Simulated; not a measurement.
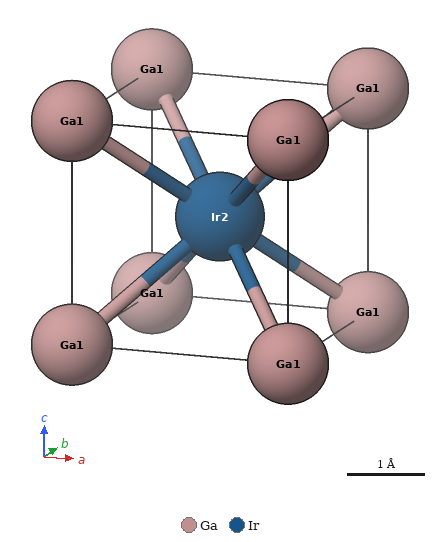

Figure 1. The structure as given in the input (ball-and-stick view of the cell of the calculation, seen slightly off an axis; atoms are numbered from 1 in the order of the input).

# Run report: GaIr, single-point calculation

- system: GaIr (Pm-3m, 2 atoms in the cell)
- method: DFT PBE, scalar-relativistic, plane waves, PAW, no spin polarisation

The structure derives from an entry of the Crystallography Open Database. It belongs to a series of runs on one base structure; here: input drawn at random. Figures and captions count atoms from 1; the log counts them from 0 in places.

Input file
```yaml
crystal:
  lattice:
    - [3.004, 0.0, 0.0]
    - [0.0, 3.004, 0.0]
    - [0.0, 0.0, 3.004]
  atoms:
    - { symbol: Ga, position: [0.0, 0.0, 0.0] }
    - { symbol: Ir, position: [0.5, 0.5, 0.5] }
basis:
  ecutwfc: 420
kpoints:
  mp_grid: { grid: [6, 6, 6] }
hamiltonian:
  xc: pbe
scf:
  occupations: { method: gaussian, width: 0.1 }
  mixing: { algorithm: broyden, ndim: 1, beta: 1.0, preconditioner: none }
  max_iter: 93
output:
  forces: true
  stress: true
  eigenvalues: true
```

Hardware: 1 thread of an x86-64 CPU, shared host.

Run as:
```bash
dft run input.yaml --threads 1 --pin off --max-ram 1331MiB --backend cpu --events-out ev --progress --plain --runs-dir out
```

Log
```
Engine: dft, x86_64-unknown-linux-gnu
Pseudopotentials: kind: paw
Pseudopotential: Ga, paw, valence charge 13, recommended cutoff 420 eV (normal), Ga.paw
Pseudopotential: Ir, paw, valence charge 17, recommended cutoff 420 eV (normal), Ir.paw
Functional definition: PBE
  parameter kappa = 0.804
  parameter beta = 0.06672455060314922
  exchange = pbe_x(kappa = kappa, mu = beta*pi^2/3)
  correlation = pbe_c(beta = beta)
Crystal: 2 atoms, lattice volume = 27.108 Å³
Basis set: ecut = 420 eV, 515 PW (Γ), exchange–correlation on 48×48×48 points (8 copies of the dense FFT grid, shifted against one another)
Bands: 19, of which v1, the nominal top of the filled ones, is band 15 counted from 1 (14 counted from 0)
Symmetry: 48 space group operations
Space group: Pm-3m (ITA 221), of the structure as read, at distance tolerance 3.0e-5 Å
k-points: 20 of 216
Non-local potential: Ga, projectors of the file, l = 0: 2, l = 1: 2, l = 2: 3, l = 3: 1
Non-local potential: Ir, projectors of the file, l = 0: 3, l = 1: 2, l = 2: 2, l = 3: 1
PAW form: soft (Blöchl's): semilocal exchange-correlation on the pseudo side does not see the compensation charge
PAW one-centre angular grid: Ga, 590 points (default); XC on 64 Gauss nodes
PAW one-centre angular grid: Ir, 590 points (default); XC on 64 Gauss nodes
Initial density: superposition of atomic densities (neutral atoms: chi_scale 0, normalization atom), corrected by the library's trained network
Initial wavefunctions: pseudopotential atomic-orbital guess
Functional: x = pbe(κ = 0.804, μ = 0.2195149727645171), c = pbe(β = 0.06672455060314922)
SCF iter   1: F=—  HF=-15718.998654 eV  |F-HF|=—  |Δ(HF+E_count)|=         —  Δρ=4.85e-3  dr2=3.47e-3  ethr=1.77e-3  ⟨swp⟩=4.5  Hψ=1559  notcnv=0
SCF iter   2: F=—  HF=-15719.001937 eV  |F-HF|=—  |Δ(HF+E_count)|=   3.28e-3  Δρ=5.62e-3  dr2=1.35e-2  ethr=1.16e-5  ⟨swp⟩=2.2  Hψ=839  notcnv=0  κ⁻¹=1.0e0(r=1)
SCF iter   3: F=—  HF=-15718.998516 eV  |F-HF|=—  |Δ(HF+E_count)|=   3.42e-3  Δρ=9.03e-4  dr2=2.51e-4  ethr=1.16e-5  ⟨swp⟩=2.0  Hψ=667  notcnv=0  κ⁻¹=1.0e0(r=1)
SCF iter   4: F=—  HF=-15718.998460 eV  |F-HF|=—  |Δ(HF+E_count)|=   5.60e-5  Δρ=3.09e-4  dr2=1.31e-5  ethr=8.36e-7  ⟨swp⟩=2.0  Hψ=602  notcnv=0  κ⁻¹=1.0e0(r=1)
SCF iter   5: F=—  HF=-15718.998456 eV  |F-HF|=—  |Δ(HF+E_count)|=   4.43e-6  Δρ=3.29e-4  dr2=1.55e-5  ethr=4.37e-8  ⟨swp⟩=2.3  Hψ=604  notcnv=0  κ⁻¹=1.0e0(r=1)
SCF iter   6: F=—  HF=-15718.998440 eV  |F-HF|=—  |Δ(HF+E_count)|=   1.55e-5  Δρ=1.50e-4  dr2=8.69e-6  ethr=4.37e-8  ⟨swp⟩=2.0  Hψ=636  notcnv=0  κ⁻¹=1.0e0(r=1)
SCF iter   7: F=—  HF=-15718.998451 eV  |F-HF|=—  |Δ(HF+E_count)|=   1.14e-5  Δρ=2.96e-4  dr2=2.75e-5  ethr=2.90e-8  ⟨swp⟩=2.0  Hψ=663  notcnv=0  κ⁻¹=1.0e0(r=1)
SCF iter   8: F=—  HF=-15718.998440 eV  |F-HF|=—  |Δ(HF+E_count)|=   1.17e-5  Δρ=1.10e-4  dr2=1.80e-6  ethr=2.90e-8  ⟨swp⟩=2.0  Hψ=597  notcnv=0  κ⁻¹=1.0e0(r=1)
SCF iter   9: F=—  HF=-15718.998440 eV  |F-HF|=—  |Δ(HF+E_count)|=   3.33e-7  Δρ=1.33e-4  dr2=3.76e-6  ethr=6.00e-9  ⟨swp⟩=2.2  Hψ=673  notcnv=0  κ⁻¹=1.0e0(r=1)
SCF iter  10: F=—  HF=-15718.998439 eV  |F-HF|=—  |Δ(HF+E_count)|=   1.63e-6  Δρ=6.90e-5  dr2=1.72e-6  ethr=6.00e-9  ⟨swp⟩=2.0  Hψ=663  notcnv=0  κ⁻¹=1.0e0(r=1)
SCF iter  11: F=—  HF=-15718.998440 eV  |F-HF|=—  |Δ(HF+E_count)|=   1.38e-6  Δρ=1.08e-4  dr2=2.49e-6  ethr=5.72e-9  ⟨swp⟩=2.0  Hψ=602  notcnv=0  κ⁻¹=1.0e0(r=1)
SCF iter  12: F=—  HF=-15718.998438 eV  |F-HF|=—  |Δ(HF+E_count)|=   1.82e-6  Δρ=4.20e-5  dr2=3.39e-7  ethr=5.72e-9  ⟨swp⟩=2.0  Hψ=587  notcnv=0  κ⁻¹=1.0e0(r=1)
SCF iter  13: F=—  HF=-15718.998438 eV  |F-HF|=—  |Δ(HF+E_count)|=   1.32e-7  Δρ=6.08e-5  dr2=1.33e-6  ethr=1.13e-9  ⟨swp⟩=2.0  Hψ=685  notcnv=0  κ⁻¹=1.0e0(r=1)
SCF iter  14: F=—  HF=-15718.998438 eV  |F-HF|=—  |Δ(HF+E_count)|=   1.94e-7  Δρ=3.23e-5  dr2=2.47e-7  ethr=1.13e-9  ⟨swp⟩=2.0  Hψ=663  notcnv=0  κ⁻¹=1.0e0(r=1)
SCF iter  15: F=—  HF=-15718.998438 eV  |F-HF|=—  |Δ(HF+E_count)|=   1.09e-7  Δρ=4.05e-5  dr2=2.54e-7  ethr=8.23e-10  ⟨swp⟩=2.2  Hψ=602  notcnv=0  κ⁻¹=1.0e0(r=1)
SCF iter  16: F=-15718.998438 eV  HF=-15718.998438 eV  |F-HF|=8.36e-8  |Δ(HF+E_count)|=   2.59e-7  Δρ=1.63e-5  dr2=8.34e-8  ethr=3.33e-10  ⟨swp⟩=3.0  Hψ=1479  notcnv=0
SCF 1 converged in 16 iterations: F = -15718.998438 eV  dr2 = 8.34e-8
  greatest PAW one-centre occupation: 1.000 electrons in one spin orbital (limit 2), on the Ir atom at site 1 (counted from 0), in its partial waves of l = 0
```

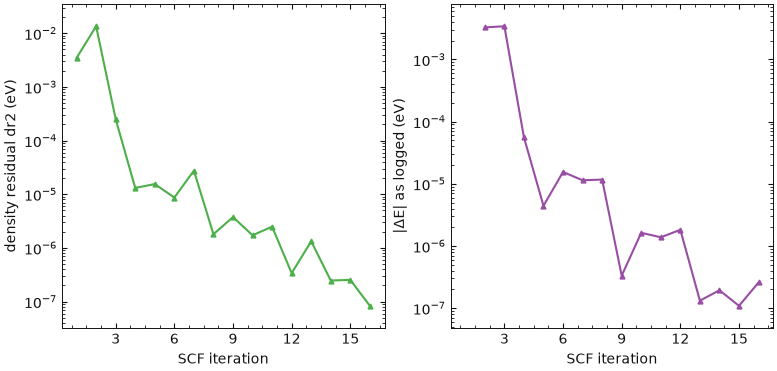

Figure 2. Convergence of the self-consistent field: density residual dr2 and size of the energy change against the SCF iteration. The residual falls unevenly and jumps up by a factor of two or more 4 times on the way down.

```
SCF converged after 16 iterations
Stability not checked: this state was not tested for a lower state beside it, because the mixer in use, unlike msr1, does not test its closes by its own steps (another_mixer; see scf.mixing.algorithm and scf.lower_state_search)
Free energy (F): -15718.998438 eV
Harris-Foulkes:  -15718.998438 eV  (|F-HF|=8.36e-8)
Internal energy: -15718.995158 eV  (E = F + TS)
E sigma→0 (E₀):  -15718.996798 eV
Entropy (-TS):   -0.003280 eV (-1.640 meV/atom)
Fermi energy:    21.203698 eV
--- Per-component energies (eV) ---
  E_band       = -58.404409
  E_kinetic    = 745.423112
  E_local      = -2596.796910  (includes V_loc(G=0)·N_el)
  E_nonlocal   = 499.593464
  E_hartree    = 1150.681400
  E_xc         = -339.080625
  E_vxc        = -360.946285  (∫ρ·V_xc dr)
  E_paw        = -11214.747642  (= ΣΔE_a)
  E_vpaw       = -647.026644  (= ΣTr[D̂ρ^β])
  E_aug_tail   = -0.000041  (compensation charges beyond the density's cutoff)
  E_ewald      = -3964.067916
  E_smearing   = -0.003280  (= −TS)
  E_closure    = -0.000000  (closes the sum)
  Σ components = -15718.998438   (vs F -15718.998438, Δ=0.00e0)
--- Forces (eV/Å), atoms counted from 1 ---
  atom   1  Ga    -0.00000000    -0.00000000     0.00000000
  atom   2  Ir     0.00000000     0.00000000     0.00000000
  max |Σ_I F_I| component: 8.78e-29 eV/Å
--- Stress (GPa, compression-positive) ---
       13.070240       0.000000       0.000000
        0.000000      13.070240       0.000000
        0.000000       0.000000      13.070240
  P = ⅓ Tr σ = 13.0702 GPa (130.702 kbar)
--- Band table (eV; the first three rows and the last of 20) ---
  k-point 0: bands = ["-71.3936", "-28.2795", "-28.2795", "-28.2795", "5.4928", "5.4928", "5.7596", "5.7596", "5.7596", "8.1083", "15.8713", "15.8713", "19.6557", "19.6557", "19.6557", "24.9590", "24.9590", "24.9590", "30.6500"]
  k-point 1: bands = ["-71.3923", "-28.3182", "-28.2764", "-28.2764", "5.5104", "5.5561", "5.7469", "5.7469", "5.7676", "8.6673", "15.9474", "15.9497", "18.9011", "18.9011", "19.6672", "22.8130", "26.2683", "26.2683", "31.8234"]
  k-point 2: bands = ["-71.3896", "-28.3950", "-28.2702", "-28.2702", "5.5459", "5.6795", "5.7221", "5.7221", "5.7838", "10.2530", "15.0427", "16.1171", "17.8479", "17.8479", "19.6907", "21.2510", "29.0222", "29.0222", "30.4239"]
  k-point 19: bands = ["-71.3778", "-28.4004", "-28.4004", "-28.4004", "5.6054", "5.6054", "5.6054", "5.9233", "5.9233", "14.3301", "14.3301", "14.3301", "19.4810", "21.0761", "21.0761", "24.6222", "24.6222", "24.6222", "27.6030"]
```

Key numbers

| quantity | value |
| --- | --- |
| outcome | converged |
| space group (tolerance 0.01 Å) | Pm-3m (221) |
| electrons treated | 30 |
| free energy | −15718.9984 eV |
| Fermi energy | 21.204 eV |
| gap on the k-point mesh | none (metallic) |
| pressure | 13.07 GPa |
| largest force (length of the vector) | under 0.001 eV/Å |
| wall time | 3.8 s |
| peak memory | 0.3 GiB |

Remarks

Spin–orbit coupling is left out, which matters for Ir. The cell is under a pressure of 13.1 GPa at this level, so it is not at its equilibrium volume.
